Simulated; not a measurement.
# InO2 (doublet): wB97M-V, B2PLYP over a scan of the distance In1–O2, def2-SVP

Aim: run InO2 (doublet) with these functionals over a scan of the distance In1–O2, and hold them against the top wave-function level at the same points.

Computed with an electronic-structure code, Gaussian basis. Level: def2-SVP, all electrons in the functionals, frozen cores in the correlation of double hybrids and RPA.

Plan: wB97M-V, B2PLYP, at 1.520 Å; 1.699 Å; 1.862 Å; 2.088 Å; 2.311 Å; 2.607 Å; 2.960 Å; 3.379 Å; 4.047 Å; 4.953 Å; 6.468 Å.

28 further runs of the same task are left out: 8 for a known fault of the program, 2 for a mislabelled method, 14 that didn't finish, 4 set aside as unsound or not needed.

### 1 The system

The geometry derives from a PBE0/def2-TZVP stationary point (not a proven minimum). One bond is set to the value named and the two fragments are kept rigid. No spin-orbit coupling is included. Elements past krypton take def2 core potentials.

3 atoms, charge 0, spin multiplicity 2.

Atoms are counted from 1 here; the program's logs count them from 0.

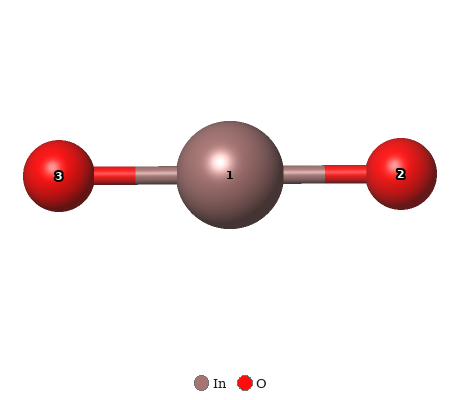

The geometry (indium brown, oxygen red); atoms are numbered from 1 in the order of the file.

No dispersion term is added; wB97M-V holds VV10 nonlocal correlation.

The geometry shown and the zero of energy belong to the point 1.862 Å. The yardstick, UCCSD(T), and other wave-function levels (R restricted, U unrestricted, valence and pair active spaces) come from earlier runs.

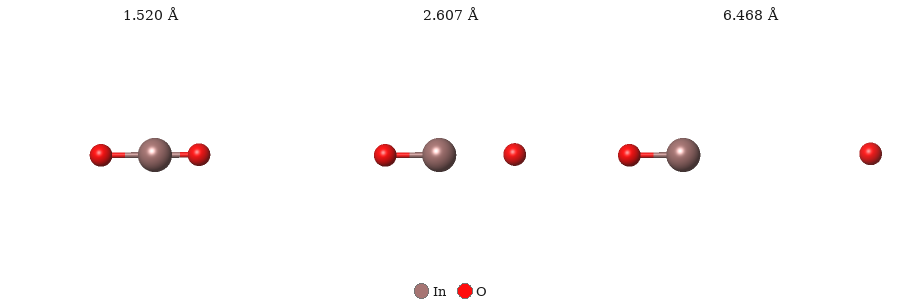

Three points of the scan; sticks are drawn by distance.

### 2 wB97M-V, 1.520 Å

The input, in.yaml:

```yaml
crystal:
  periodic: [false, false, false]
  atoms:
    - {symbol: In, position_ang: [0.000000, 0.000000, -0.114115]}
    - {symbol: O, position_ang: [0.000000, 0.000000, -1.634115]}
    - {symbol: O, position_ang: [0.000000, 0.000000, 1.748230]}
basis:
  gaussian: {orbitals: def2-SVP}
magnetization: {spin_polarized: true, initial_magnetization: 1}
hamiltonian: {xc: {name: wB97M-V}}
output: {orbitals: {seedname: orbitals}}
```

Command:

```sh
> dft run in.yaml --threads 1 --pin off --events-out ev --progress --plain --max-ram 2393MiB
```

Output, cut to the lines that bear on the results:

```text
Functional definition: wB97M-V
  name "wB97M-V"
  cite "Mardirossian & Head-Gordon, J. Chem. Phys. 144, 214110 (2016) doi:10.1063/1.4952647"
  cite "Becke, J. Chem. Phys. 107, 8554 (1997) doi:10.1063/1.475007"
  cite "Vydrov & Van Voorhis, J. Chem. Phys. 133, 244103 (2010) doi:10.1063/1.3521275"
  # Of w^i u^j: cxij and so on, Table III.
[...]
  gx(w, u) = 1 - cx + cx01*u + cx10*w
  gss(w, u) = css00 + css04*u^4 + css10*w + css20*w^2 + css43*w^4*u^3
  gos(w, u) = cos00 + cos10*w + (cos20 + cos21*u)*w^2 + (cos60 + cos61*u)*w^6
[...]
      + integral(e_c_pw_mod_opposite_spin*gos(b97_w_opposite, b97_u_opposite)) + vv10(b, c)
596 factors; integrals over basis functions are off by at most 2.4e-4 eV
129 factors; integrals over basis functions are off by at most 4.9e-6 eV
[...]
mean field -9254.57749470 eV, -340.0994499523 hartree, gradient 4.1e-5 eV, S^2 0.757155; 1 other end points of the search recorded, 0 dependent functions left out
reference -9254.57754487 eV, -340.0994517961 hartree; 19, 18 occupied and 35, 36 virtual orbitals, 596 factors
Total energy: -9254.57754487 eV, -340.0994517961 hartree
```

It took 9 s on 1 thread of Intel Xeon Platinum 8375C at 2.90GHz, shared host; peak memory 0.25 GiB.

From the report: ⟨S²⟩ of the determinant 0.757 (pure doublet: 0.75).

### 3 wB97M-V, 1.699 Å

The input, in.yaml:

```yaml
crystal:
  periodic: [false, false, false]
  atoms:
    - {symbol: In, position_ang: [0.000000, 0.000000, -0.054448]}
    - {symbol: O, position_ang: [0.000000, 0.000000, -1.753448]}
    - {symbol: O, position_ang: [0.000000, 0.000000, 1.807897]}
basis:
  gaussian: {orbitals: def2-SVP}
magnetization: {spin_polarized: true, initial_magnetization: 1}
hamiltonian: {xc: {name: wB97M-V}}
output: {orbitals: {seedname: orbitals}}
```

Launched as before.

Output, cut to the lines that bear on the results:

```text
Functional definition: wB97M-V
  name "wB97M-V"
  cite "Mardirossian & Head-Gordon, J. Chem. Phys. 144, 214110 (2016) doi:10.1063/1.4952647"
  cite "Becke, J. Chem. Phys. 107, 8554 (1997) doi:10.1063/1.475007"
  cite "Vydrov & Van Voorhis, J. Chem. Phys. 133, 244103 (2010) doi:10.1063/1.3521275"
  # Of w^i u^j: cxij and so on, Table III.
[...]
  gx(w, u) = 1 - cx + cx01*u + cx10*w
[...]
594 factors; integrals over basis functions are off by at most 2.4e-4 eV
129 factors; integrals over basis functions are off by at most 5.1e-6 eV
[...]
mean field -9257.17621249 eV, -340.1949510698 hartree, gradient 1.4e-5 eV, S^2 0.760629; 1 other end points of the search recorded, 0 dependent functions left out
reference -9257.17626178 eV, -340.1949528810 hartree; 19, 18 occupied and 35, 36 virtual orbitals, 594 factors
Total energy: -9257.17626178 eV, -340.1949528810 hartree
```

Wall time 8.5 s (1 thread of Intel Xeon Platinum 8375C at 2.90GHz, shared host); peak memory 0.25 GiB.

From the report: ⟨S²⟩ of the determinant 0.761 (pure doublet: 0.75).

### 4 wB97M-V, 1.862 Å

The input, in.yaml:

```yaml
crystal:
  periodic: [false, false, false]
  atoms:
    - {symbol: In, position_ang: [0.000000, 0.000000, 0.000000]}
    - {symbol: O, position_ang: [0.000000, 0.000000, -1.862345]}
    - {symbol: O, position_ang: [0.000000, 0.000000, 1.862345]}
basis:
  gaussian: {orbitals: def2-SVP}
magnetization: {spin_polarized: true, initial_magnetization: 1}
hamiltonian: {xc: {name: wB97M-V}}
output: {orbitals: {seedname: orbitals}}
```

Launched as before.

Output, cut to the lines that bear on the results:

```text
Functional definition: wB97M-V
  name "wB97M-V"
  cite "Mardirossian & Head-Gordon, J. Chem. Phys. 144, 214110 (2016) doi:10.1063/1.4952647"
  cite "Becke, J. Chem. Phys. 107, 8554 (1997) doi:10.1063/1.475007"
  cite "Vydrov & Van Voorhis, J. Chem. Phys. 133, 244103 (2010) doi:10.1063/1.3521275"
  # Of w^i u^j: cxij and so on, Table III.
[...]
  gx(w, u) = 1 - cx + cx01*u + cx10*w
[...]
591 factors; integrals over basis functions are off by at most 2.4e-4 eV
129 factors; integrals over basis functions are off by at most 5.1e-6 eV
[...]
mean field -9257.55873906 eV, -340.2090086619 hartree, gradient 2.0e-5 eV, S^2 0.767028; 5 other end points of the search recorded, 0 dependent functions left out
reference -9257.55878733 eV, -340.2090104358 hartree; 19, 18 occupied and 35, 36 virtual orbitals, 591 factors
Total energy: -9257.55878733 eV, -340.2090104358 hartree
```

It took 17 s on 1 thread of Intel Xeon Platinum 8375C at 2.90GHz, shared host; peak memory 0.25 GiB.

From the report: ⟨S²⟩ of the determinant 0.767 (pure doublet: 0.75).

### 5 wB97M-V, 2.088 Å

The input, in.yaml:

```yaml
crystal:
  periodic: [false, false, false]
  atoms:
    - {symbol: In, position_ang: [0.000000, 0.000000, -0.075218]}
    - {symbol: O, position_ang: [0.000000, 0.000000, 2.012782]}
    - {symbol: O, position_ang: [0.000000, 0.000000, -1.937563]}
basis:
  gaussian: {orbitals: def2-SVP}
magnetization: {spin_polarized: true, initial_magnetization: 1}
hamiltonian: {xc: {name: wB97M-V}}
output: {forces: true, orbitals: {seedname: orbitals}}
```

Same command.

Output:

```text
Functional definition: wB97M-V
  name "wB97M-V"
  cite "Mardirossian & Head-Gordon, J. Chem. Phys. 144, 214110 (2016) doi:10.1063/1.4952647"
  cite "Becke, J. Chem. Phys. 107, 8554 (1997) doi:10.1063/1.475007"
  cite "Vydrov & Van Voorhis, J. Chem. Phys. 133, 244103 (2010) doi:10.1063/1.3521275"
  # Of w^i u^j: cxij and so on, Table III.
  parameter omega = 0.3/bohr
  parameter cx = 0.15
  parameter cx01 = 1.007
  parameter cx10 = 0.259
  parameter css00 = 0.443
  parameter css04 = -1.437
  parameter css10 = -4.535
  parameter css20 = -3.390
  parameter css43 = 4.278
  parameter cos00 = 1.000
  parameter cos10 = 1.358
  parameter cos20 = 2.924
  parameter cos21 = -8.812
  parameter cos60 = -1.390
  parameter cos61 = 9.142
  parameter b = 6.0
  parameter c = 0.01
  gx(w, u) = 1 - cx + cx01*u + cx10*w
  gss(w, u) = css00 + css04*u^4 + css10*w + css20*w^2 + css43*w^4*u^3
  gos(w, u) = cos00 + cos10*w + (cos20 + cos21*u)*w^2 + (cos60 + cos61*u)*w^6
  exchange = spin_sum(e_x_unif_sr(omega)*gx(b97_w, b97_u_x)) + cx*exact_x_sr(omega) + exact_x_lr(omega)
  correlation = spin_sum(e_c_pw_mod_same_spin*gss(b97_w, b97_u_same))
      + integral(e_c_pw_mod_opposite_spin*gos(b97_w_opposite, b97_u_opposite)) + vv10(b, c)
591 factors; integrals over basis functions are off by at most 2.4e-4 eV
129 factors; integrals over basis functions are off by at most 8.5e-6 eV
mean field evaluation 1: about -9249.1246 eV, gradient 4.3e1 eV
mean field evaluation 2: about -9189.0025 eV, gradient 1.2e2 eV
mean field evaluation 4: about -9257.3699 eV, gradient 7.6e0 eV
mean field evaluation 8: about -9257.6671 eV, gradient 2.2e-1 eV
mean field evaluation 16: about -9257.6710 eV, gradient 8.8e-3 eV
mean field -9257.67104155 eV, -340.2131357020 hartree, gradient 5.8e-5 eV, S^2 0.765781; 1 other end points of the search recorded, 0 dependent functions left out
the calculation of the forces begins
reference -9257.67108906 eV, -340.2131374483 hartree; 19, 18 occupied and 35, 36 virtual orbitals, 591 factors
Total energy: -9257.67108906 eV, -340.2131374483 hartree
Atom 0 at     0.000000     0.000000    -0.075218 Å, force    -0.000000    -0.000000     0.787056 eV/Å
Atom 1 at     0.000000     0.000000     2.012782 Å, force    -0.000000     0.000000    -1.448706 eV/Å
Atom 2 at     0.000000     0.000000    -1.937563 Å, force     0.000000    -0.000000     0.661651 eV/Å
Dipole moment:    -0.000000    -0.000000     0.497916 e Å
```

Wall time 9.5 s (1 thread of Intel Xeon Platinum 8375C at 2.90GHz, shared host); peak memory 0.25 GiB.

From the report: ⟨S²⟩ of the determinant 0.766 (pure doublet: 0.75).

From 1.862 Å: -2.6 kcal/mol.

### 6 wB97M-V, 2.311 Å

The input, in.yaml:

```yaml
crystal:
  periodic: [false, false, false]
  atoms:
    - {symbol: In, position_ang: [0.000000, 0.000000, 0.149552]}
    - {symbol: O, position_ang: [0.000000, 0.000000, -2.161448]}
    - {symbol: O, position_ang: [0.000000, 0.000000, 2.011897]}
basis:
  gaussian: {orbitals: def2-SVP}
magnetization: {spin_polarized: true, initial_magnetization: 1}
hamiltonian: {xc: {name: wB97M-V}}
output: {forces: true, orbitals: {seedname: orbitals}}
```

The command is unchanged.

Output:

```text
Functional definition: wB97M-V
  name "wB97M-V"
  cite "Mardirossian & Head-Gordon, J. Chem. Phys. 144, 214110 (2016) doi:10.1063/1.4952647"
  cite "Becke, J. Chem. Phys. 107, 8554 (1997) doi:10.1063/1.475007"
  cite "Vydrov & Van Voorhis, J. Chem. Phys. 133, 244103 (2010) doi:10.1063/1.3521275"
  # Of w^i u^j: cxij and so on, Table III.
  parameter omega = 0.3/bohr
  parameter cx = 0.15
  parameter cx01 = 1.007
  parameter cx10 = 0.259
  parameter css00 = 0.443
  parameter css04 = -1.437
  parameter css10 = -4.535
  parameter css20 = -3.390
  parameter css43 = 4.278
  parameter cos00 = 1.000
  parameter cos10 = 1.358
  parameter cos20 = 2.924
  parameter cos21 = -8.812
  parameter cos60 = -1.390
  parameter cos61 = 9.142
  parameter b = 6.0
  parameter c = 0.01
  gx(w, u) = 1 - cx + cx01*u + cx10*w
  gss(w, u) = css00 + css04*u^4 + css10*w + css20*w^2 + css43*w^4*u^3
  gos(w, u) = cos00 + cos10*w + (cos20 + cos21*u)*w^2 + (cos60 + cos61*u)*w^6
  exchange = spin_sum(e_x_unif_sr(omega)*gx(b97_w, b97_u_x)) + cx*exact_x_sr(omega) + exact_x_lr(omega)
  correlation = spin_sum(e_c_pw_mod_same_spin*gss(b97_w, b97_u_same))
      + integral(e_c_pw_mod_opposite_spin*gos(b97_w_opposite, b97_u_opposite)) + vv10(b, c)
591 factors; integrals over basis functions are off by at most 2.4e-4 eV
129 factors; integrals over basis functions are off by at most 1.1e-5 eV
mean field evaluation 1: about -9248.2076 eV, gradient 4.4e1 eV
mean field evaluation 2: about -9173.9100 eV, gradient 1.2e2 eV
mean field evaluation 4: about -9256.7374 eV, gradient 9.5e0 eV
mean field evaluation 8: about -9257.1297 eV, gradient 2.6e-1 eV
mean field evaluation 16: about -9257.1447 eV, gradient 1.0e-2 eV
mean field evaluation 32: about -9256.8911 eV, gradient 1.3e0 eV
mean field -9257.14465783 eV, -340.1937914573 hartree, gradient 3.1e-5 eV, S^2 0.833198; 3 other end points of the search recorded, 0 dependent functions left out
the calculation of the forces begins
reference -9257.14470370 eV, -340.1937931428 hartree; 19, 18 occupied and 35, 36 virtual orbitals, 591 factors
Total energy: -9257.14470370 eV, -340.1937931428 hartree
Atom 0 at     0.000000     0.000000     0.149552 Å, force    -0.000000     0.000000    -2.541152 eV/Å
Atom 1 at     0.000000     0.000000    -2.161448 Å, force     0.000000    -0.000000     2.886765 eV/Å
Atom 2 at     0.000000     0.000000     2.011897 Å, force    -0.000000     0.000000    -0.345614 eV/Å
Dipole moment:     0.000000    -0.000000    -0.388767 e Å
```

It took 10 s on 1 thread of Intel Xeon Platinum 8375C at 2.90GHz, shared host.

From the report: ⟨S²⟩ of the determinant 0.833 (pure doublet: 0.75).

From 1.862 Å: +9.5 kcal/mol.

### 7 wB97M-V, 2.607 Å

The input, in.yaml:

```yaml
crystal:
  periodic: [false, false, false]
  atoms:
    - {symbol: In, position_ang: [0.000000, 0.000000, 0.248218]}
    - {symbol: O, position_ang: [0.000000, 0.000000, -2.358782]}
    - {symbol: O, position_ang: [0.000000, 0.000000, 2.110563]}
basis:
  gaussian: {orbitals: def2-SVP}
magnetization: {spin_polarized: true, initial_magnetization: 1}
hamiltonian: {xc: {name: wB97M-V}}
output: {forces: true, orbitals: {seedname: orbitals}}
```

The command is unchanged.

Output:

```text
Functional definition: wB97M-V
  name "wB97M-V"
  cite "Mardirossian & Head-Gordon, J. Chem. Phys. 144, 214110 (2016) doi:10.1063/1.4952647"
  cite "Becke, J. Chem. Phys. 107, 8554 (1997) doi:10.1063/1.475007"
  cite "Vydrov & Van Voorhis, J. Chem. Phys. 133, 244103 (2010) doi:10.1063/1.3521275"
  # Of w^i u^j: cxij and so on, Table III.
  parameter omega = 0.3/bohr
  parameter cx = 0.15
  parameter cx01 = 1.007
  parameter cx10 = 0.259
  parameter css00 = 0.443
  parameter css04 = -1.437
  parameter css10 = -4.535
  parameter css20 = -3.390
  parameter css43 = 4.278
  parameter cos00 = 1.000
  parameter cos10 = 1.358
  parameter cos20 = 2.924
  parameter cos21 = -8.812
  parameter cos60 = -1.390
  parameter cos61 = 9.142
  parameter b = 6.0
  parameter c = 0.01
  gx(w, u) = 1 - cx + cx01*u + cx10*w
  gss(w, u) = css00 + css04*u^4 + css10*w + css20*w^2 + css43*w^4*u^3
  gos(w, u) = cos00 + cos10*w + (cos20 + cos21*u)*w^2 + (cos60 + cos61*u)*w^6
  exchange = spin_sum(e_x_unif_sr(omega)*gx(b97_w, b97_u_x)) + cx*exact_x_sr(omega) + exact_x_lr(omega)
  correlation = spin_sum(e_c_pw_mod_same_spin*gss(b97_w, b97_u_same))
      + integral(e_c_pw_mod_opposite_spin*gos(b97_w_opposite, b97_u_opposite)) + vv10(b, c)
591 factors; integrals over basis functions are off by at most 2.9e-4 eV
129 factors; integrals over basis functions are off by at most 1.3e-5 eV
mean field evaluation 1: about -9247.0065 eV, gradient 4.4e1 eV
mean field evaluation 2: about -9176.5336 eV, gradient 1.2e2 eV
mean field evaluation 4: about -9255.6729 eV, gradient 1.0e1 eV
mean field evaluation 8: about -9256.1864 eV, gradient 6.7e-1 eV
mean field evaluation 16: about -9256.3748 eV, gradient 1.2e-2 eV
mean field evaluation 32: about -9256.3741 eV, gradient 8.9e-2 eV
mean field evaluation 64: about -9254.6053 eV, gradient 1.2e-2 eV
mean field evaluation 96: about -9253.7094 eV, gradient 8.9e0 eV
mean field -9256.37481057 eV, -340.1655000921 hartree, gradient 2.3e-5 eV, S^2 1.265839; 6 other end points of the search recorded, 0 dependent functions left out
the calculation of the forces begins
reference -9256.37485585 eV, -340.1655017561 hartree; 19, 18 occupied and 35, 36 virtual orbitals, 591 factors
Total energy: -9256.37485585 eV, -340.1655017561 hartree
Atom 0 at     0.000000     0.000000     0.248218 Å, force     0.000000     0.000000    -2.679577 eV/Å
Atom 1 at     0.000000     0.000000    -2.358782 Å, force    -0.000000    -0.000000     2.026370 eV/Å
Atom 2 at     0.000000     0.000000     2.110563 Å, force     0.000000     0.000000     0.653207 eV/Å
Dipole moment:     0.000000     0.000000    -0.379856 e Å
```

It took 23 s on 1 thread of Intel Xeon Platinum 8375C at 2.90GHz, shared host; peak memory 0.25 GiB.

From the report: ⟨S²⟩ of the determinant 1.266 (pure doublet: 0.75). The determinant is far from a pure spin state, so its energy mixes those of several spin states (harmless only where they are near-degenerate, as at dissociation).

From 1.862 Å: +27.3 kcal/mol.

(Continued in part 2 of 3.)
